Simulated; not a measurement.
# MgF₂: electron bands

Sellaite (MgF₂) (space group P4₂/mnm, No. 136), a = 4.625 Å and c = 3.052 Å. The bands below were computed with HSE06 (a plane-wave cutoff of 420 eV and 4 × 4 × 6 k-points). Dots are the computed points. Zero is the top of the valence band.

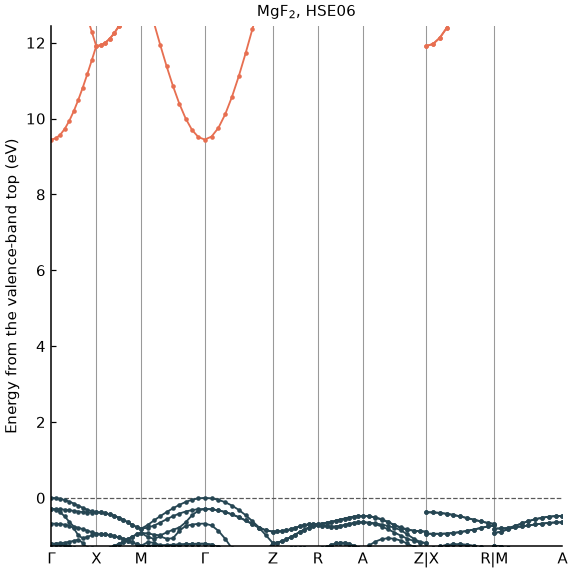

**Where on the path does the valence band peak?** At Γ.

**Where is the bottom of the conduction band?** At Γ.

**Is the gap on this path direct, and how large is it?** Direct, 9.45 eV.

Measured cost: 54 s on 1 × NVIDIA H100 80GB HBM3 (shared by up to 6 runs) with 3 threads of AMD EPYC 7R13 (Zen 3), shared host (SCF and bands, HSE06, MgF2, 6 atoms, k-mesh 4×4×6, cutoff 420 eV).
